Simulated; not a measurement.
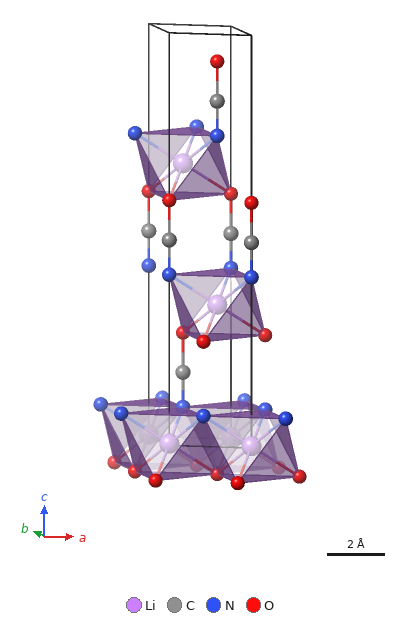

The structure (polyhedral view of the cell 3 times as large as that of the calculation, set on its symmetry axes, seen slightly off an axis; polyhedra are completed across the faces of the cell).

**LiCNO: single-point calculation**

LiCNO (R3m, 4 atoms in the cell), computed with DFT LDA, scalar-relativistic, plane waves, PAW, no spin polarisation.

The structure derives from a Materials Project entry. Figures and captions count atoms from 1; the log counts them from 0 in places.

Input file:
```yaml
crystal:
  lattice:
    - [1.5248371294, 0.8803651271, 4.9328481136]
    - [-1.5248371294, 0.8803651271, 4.9328481136]
    - [0.0, -1.7607302542, 4.9328481136]
  atoms:
    - { symbol: Li, position: [0.0044935223, 0.0044935223, 0.0044935223] }
    - { symbol: C, position: [0.497791382, 0.497791382, 0.497791382] }
    - { symbol: "N", position: [0.413681784, 0.413681784, 0.413681784] }
    - { symbol: O, position: [0.594134081, 0.594134081, 0.594134081] }
basis:
  ecutwfc: 520.0
kpoints:
  mp_grid: { grid: [9, 9, 9] }
hamiltonian:
  xc: lda
scf:
  occupations: { method: gaussian, width: 0.05 }
output:
  forces: true
  stress: true
  eigenvalues: true
  write_density: true
  write_potential: true
  elf: true
  volumetric_format: npy
```

Run on 1 thread of Intel Xeon (Granite Rapids), 32 GiB of memory available, shared host.

Run as:
```bash
dft run input.yaml --threads 1 --pin off --max-ram 2048MiB --backend cpu --events-out ev --progress --plain --runs-dir out
```

Output:
```
basis.fft_grid_basis auto: the FFT boxes are laid along the combinations [[1, -1, 0], [0, 1, 0], [0, -1, 1]] of the cell's own vectors, 3.050, 5.238 and 3.050 Å long. The dense box has 24×40×24 points. Along the cell's own vectors, as sized, it would have 40×40×40, 2.78 times as many. Of the 6 symmetry operations that the crystal satisfies within crystal.symmetry.tolerance (time reversal apart; of a slab, those that keep its plane) the dense box along the cell's own vectors carries 6, and the one as laid loses 4 of those. basis.fft_grid_basis: typed keeps the cell's own vectors: state it where this run's energies or levels are differenced outside the engine with another run's, or held beside a run that keeps those vectors. Those combinations have planes normal to reciprocal vector 3, as the cell's own vectors have. Each planar average written beside output.write_density, output.write_potential has a row for each plane of the box: 24. The volumetric files lie along those combinations, not along the cell's own vectors: a cube or XSF file states them, and fields.json those of NumPy files.
Engine: dft, x86_64-unknown-linux-gnu
Pseudopotentials: kind: paw
Pseudopotential: Li, paw, valence charge 3, recommended cutoff 420 eV (normal), Li.paw
Pseudopotential: C, paw, valence charge 4, recommended cutoff 420 eV (normal), C.paw
Pseudopotential: N, paw, valence charge 5, recommended cutoff 420 eV (normal), N.paw
Pseudopotential: O, paw, valence charge 6, recommended cutoff 420 eV (normal), O.paw
Functional definition: SPW92
  exchange = slater_x
  correlation = pw_c
Crystal: 4 atoms, lattice volume = 39.732 Å³
Basis set: ecut = 520 eV, 1075 PW (Γ), FFT grids on a1−a2, a2, −a2+a3
Bands: 13, of which v1, the nominal top of the filled ones, is band 9 counted from 1 (8 counted from 0)
Symmetry: 6 space group operations
Space group: R3m (ITA 160), of the structure as read, at distance tolerance 3.4e-5 Å
k-points: 85 of 729 (time reversal used)
Non-local potential: Li, projectors of the file, l = 0: 3, l = 1: 2, l = 2: 1
Non-local potential: C, projectors of the file, l = 0: 2, l = 1: 2, l = 2: 1
Non-local potential: N, projectors of the file, l = 0: 2, l = 1: 2, l = 2: 1
Non-local potential: O, projectors of the file, l = 0: 2, l = 1: 2, l = 2: 1
PAW form: soft (Blöchl's): semilocal exchange-correlation on the pseudo side does not see the compensation charge
PAW frozen core: C, regenerated for the run's functional, and the local potential with it (the file was generated under x = pbe(κ = 0.804, μ = 0.2195149727645171), c = pbe(β = 0.06672455060314922))
PAW frozen core: N, regenerated for the run's functional, and the local potential with it (the file was generated under x = pbe(κ = 0.804, μ = 0.2195149727645171), c = pbe(β = 0.06672455060314922))
PAW frozen core: O, regenerated for the run's functional, and the local potential with it (the file was generated under x = pbe(κ = 0.804, μ = 0.2195149727645171), c = pbe(β = 0.06672455060314922))
PAW one-centre angular grid: Li, 110 points (default); XC on 64 Gauss nodes
PAW one-centre angular grid: C, 110 points (default); XC on 64 Gauss nodes
PAW one-centre angular grid: N, 110 points (default); XC on 64 Gauss nodes
PAW one-centre angular grid: O, 110 points (default); XC on 64 Gauss nodes
Initial density: superposition of atomic densities (neutral atoms: chi_scale 0, normalization atom), corrected by the library's trained network
Initial wavefunctions: pseudopotential atomic-orbital guess
Functional: x = slater, c = lda
SCF iter   1: F=—  HF=-1373.807782 eV  |F-HF|=—  |Δ(HF+E_count)|=         —  Δρ=1.06e-2  dr2=3.49e-2  ethr=1.77e-3  ⟨swp⟩=5.1  Hψ=5923  notcnv=0
preconditioner: auto → none  [insulator: Δε(μ)=3.632 eV  Ē_g=13.872 eV  σ=0.050 eV  W_gap=1.00  n_scr=2 (ndim 8)  ℏωp=23.6 eV  f_vac=0.000  D(μ)=0.00/eV (n_scr^D=0)  ε∞_Penn≈3.9]
SCF iter   2: F=—  HF=-1373.793087 eV  |F-HF|=—  |Δ(HF+E_count)|=   1.47e-2  Δρ=3.73e-3  dr2=3.00e-3  ethr=1.94e-4  ⟨swp⟩=3.0  Hψ=2890  notcnv=0
SCF iter   3: F=—  HF=-1373.791369 eV  |F-HF|=—  |Δ(HF+E_count)|=   1.72e-3  Δρ=6.88e-4  dr2=1.04e-4  ethr=1.67e-5  ⟨swp⟩=3.0  Hψ=1802  notcnv=0
SCF iter   4: F=—  HF=-1373.791332 eV  |F-HF|=—  |Δ(HF+E_count)|=   3.66e-5  Δρ=1.05e-4  dr2=1.77e-6  ethr=5.79e-7  ⟨swp⟩=2.8  Hψ=1767  notcnv=0
SCF iter   5: F=—  HF=-1373.791331 eV  |F-HF|=—  |Δ(HF+E_count)|=   8.51e-7  Δρ=1.78e-5  dr2=1.36e-7  ethr=9.82e-9  ⟨swp⟩=2.4  Hψ=1727  notcnv=0
SCF iter   6: F=-1373.791331 eV  HF=-1373.791331 eV  |F-HF|=1.22e-10  |Δ(HF+E_count)|=   2.05e-8  Δρ=2.73e-6  dr2=1.11e-9  ethr=5.56e-10  ⟨swp⟩=7.4  Hψ=6162  notcnv=0
SCF 1 converged in 6 iterations: F = -1373.791331 eV  dr2 = 1.11e-9
  greatest PAW one-centre occupation: 1.000 electrons in one spin orbital (limit 2), on the Li atom at site 0 (counted from 0), in its partial waves of l = 0
```

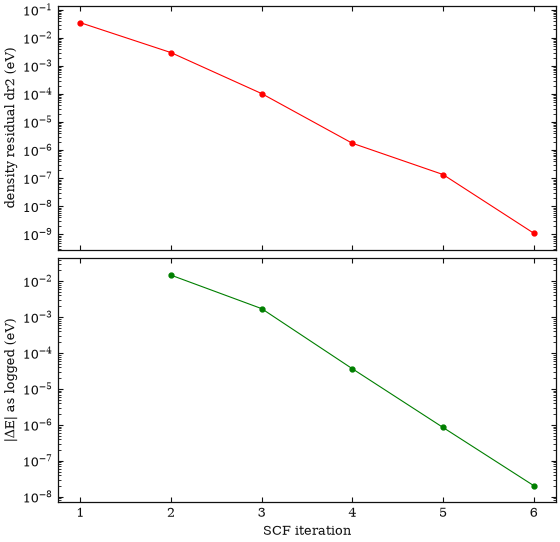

Convergence of the self-consistent field: density residual dr2 and size of the energy change against the SCF iteration. The residual falls at every step.

```
SCF converged after 6 iterations
Free energy (F): -1373.791331 eV
Harris-Foulkes:  -1373.791331 eV  (|F-HF|=1.22e-10)
Internal energy: -1373.791331 eV  (E = F + TS)
E sigma→0 (E₀):  -1373.791331 eV
Fermi energy:    4.237145 eV
--- Per-component energies (eV) ---
  E_band       = -150.388921
  E_kinetic    = 403.170137
  E_local      = -852.103964  (includes V_loc(G=0)·N_el)
  E_nonlocal   = 92.687279
  E_hartree    = 257.812770
  E_xc         = -184.992721
  E_vxc        = -235.449041  (∫ρ·V_xc dr)
  E_paw        = -374.147229  (= ΣΔE_a)
  E_vpaw       = -74.319615  (= ΣTr[D̂ρ^β])
  E_aug_tail   = 0.000633  (compensation charges beyond the density's cutoff)
  E_ewald      = -716.458035
  E_core_change = 0.239798  (= ΣΔE_core)
  E_smearing   = -0.000000  (= −TS)
  E_closure    = 0.000000  (closes the sum)
  Σ components = -1373.791331   (vs F -1373.791331, Δ=0.00e0)
--- Forces (eV/Å), atoms counted from 1 ---
  atom   1  Li     0.00000000    -0.00000000    -0.48868454
  atom   2  C     -0.00000000    -0.00000000     2.10658364
  atom   3  N     -0.00000000     0.00000000     6.39710711
  atom   4  O      0.00000000     0.00000000    -8.01499676
  max |Σ_I F_I| component: 9.46e-6 eV/Å
--- Stress (GPa, compression-positive) ---
        4.076045       0.000000       0.000000
        0.000000       4.076045      -0.000000
        0.000000      -0.000000     -79.819035
  P = ⅓ Tr σ = -23.8890 GPa (-238.890 kbar)
--- Band table (eV; the first three rows and the last of 85) ---
  k-point 0: bands = ["-39.3302", "-16.4278", "-13.8074", "-5.3149", "-1.2277", "0.1138", "0.1138", "2.2255", "2.2255", "6.1035", "9.0643", "9.0643", "11.9929"]
  k-point 1: bands = ["-39.3278", "-16.3719", "-13.7507", "-5.2310", "-1.2552", "-0.3087", "0.0490", "1.8926", "2.1283", "6.4775", "8.7643", "9.0184", "12.4630"]
  k-point 2: bands = ["-39.3218", "-16.2267", "-13.6006", "-5.0079", "-1.5455", "-1.0014", "-0.1098", "1.1645", "1.8908", "7.0337", "8.2153", "8.9079", "13.4933"]
  k-point 84: bands = ["-39.3278", "-16.3146", "-13.8968", "-4.2533", "-2.5562", "-0.4176", "-0.0559", "2.1412", "2.3376", "7.0650", "8.7404", "8.8310", "12.4506"]
```

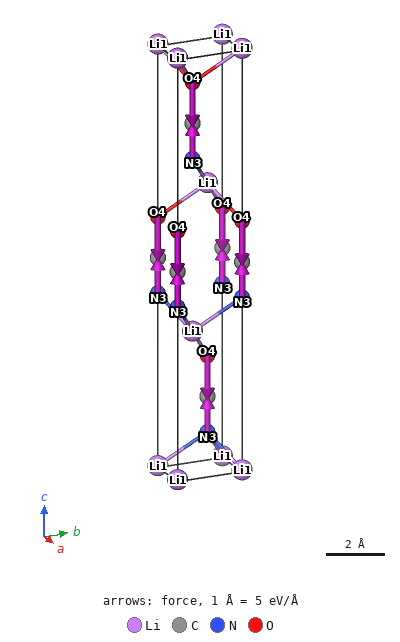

Forces on the atoms as pink arrows (ball-and-stick view of the cell 3 times as large as that of the calculation, set on its symmetry axes, seen slightly off an axis; atoms are numbered from 1 in the order of the input); the smallest are left out. The largest act on O4 (8.01 eV/Å); N3 (6.40 eV/Å). The geometry is not a stationary point of this energy.

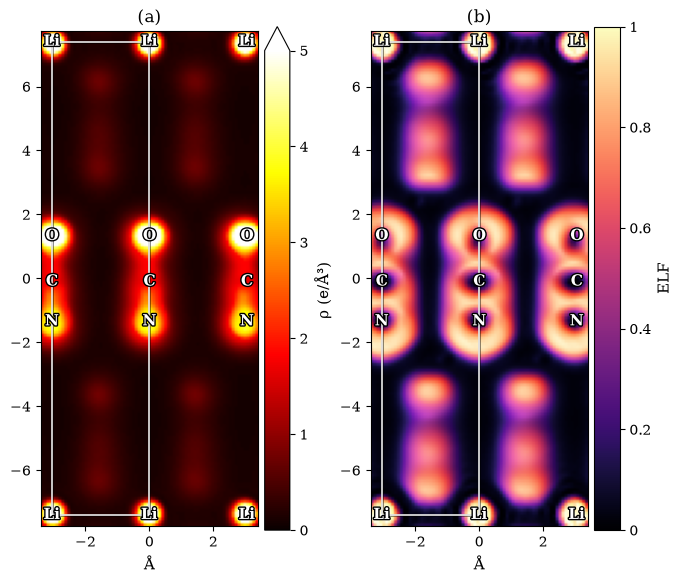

(a) valence pseudo-density; (b) electron localisation function on the (010) plane of the conventional cell. Atoms in the plane: Li, C, N and O. C–N (1.24 Å): ρ at the midpoint is about 2.9 e/Å³; the ELF peaks at about 0.85 between the atoms (inside overlapping PAW spheres, so only a guide); a multiple bond by its length, whose ELF region spreads away from the axis. Away from the nuclei the density in this plane falls to 0.03 e/Å³ at its lowest. The strong features right at Li lie inside the PAW spheres (semicore, d or f shells) and say nothing about bonding. In a PAW calculation such maps are meaningful between the atoms, not at the nuclei.

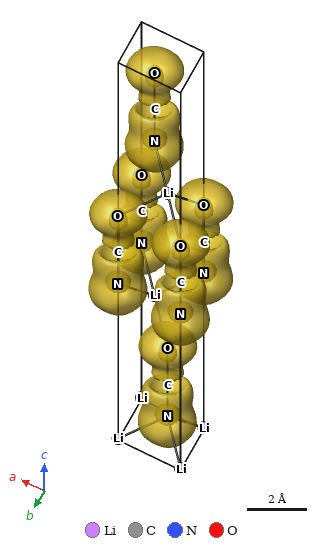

Isosurface of the electron localisation function at 0.65 (yellow), seen at an oblique angle. Only the valence region is drawn (cores and ρ < 0.01 e/Å³ removed). Sticks mark near contacts. The outline is the cell set on symmetry axes. Along the contacts the grid gives the following. C–N (1.24 Å): the ELF peaks at about 0.85 between the atoms (inside overlapping PAW spheres, so only a guide) (a double or triple bond). C–O (1.43 Å): the ELF peaks at about 0.85 between the atoms, which marks a polar covalent bond.

Key numbers:

```json
{"quantity": "outcome", "value": "converged"}
{"quantity": "space group (tolerance 0.01 Å)", "value": "R3m (160)"}
{"quantity": "electrons treated", "value": "18"}
{"quantity": "free energy", "value": "−1373.7913 eV"}
{"quantity": "Fermi energy", "value": "4.237 eV"}
{"quantity": "gap on the k-point mesh", "value": "3.67 eV"}
{"quantity": "pressure", "value": "−23.89 GPa"}
{"quantity": "largest force (length of the vector)", "value": "8.015 eV/Å"}
{"quantity": "wall time", "value": "3.7 s"}
{"quantity": "peak memory", "value": "0.4 GiB"}
```
